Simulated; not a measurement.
# Where the states of VSi₂ lie

VSi₂ in the hexagonal space group P6₂22; a = 4.535 Å and c = 6.319 Å. Computed with PBE (a plane-wave cutoff of 420 eV and 12 × 12 × 6 k-points); the density of states was taken on 12 × 12 × 8 k-points. Zero is the Fermi level.

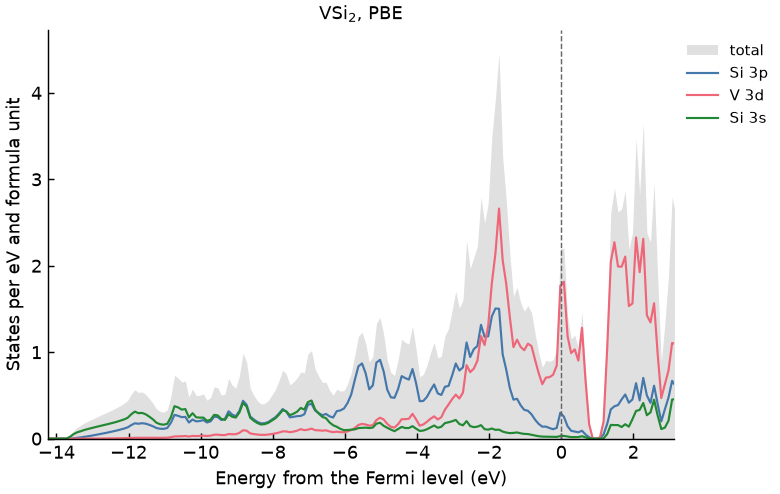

At the Fermi level the density of states is 2.2 states per eV and formula unit, mostly V 3d (82 %) with Si 3p (12 %). The Fermi level lies at a peak of the curve, which within 1.5 eV falls to 0.83 below and 9.7 × 10⁻¹⁶ above. From the Fermi level filled states run without a break down to −13.6 eV; the lowest 1 eV of this range is a mix of Si 3s (55 %), V 4s (28 %) and Si 3p (16 %). The highest peak of filled states in the plot, at about −1.7 eV, is a mix of V 3d (58 %) and Si 3p (35 %).

The structure is taken as given: this run doesn't tell whether it is the form that the compound takes at room conditions.

The run (SCF, states at listed k-points, bands and DOS, PBE, spin-polarised, VSi2, 9 atoms, k-mesh 12×12×6, cutoff 420 eV, dense mesh 12×12×8) took 56 s on 4 threads of Intel Xeon Platinum 8488C (Sapphire Rapids), shared host.
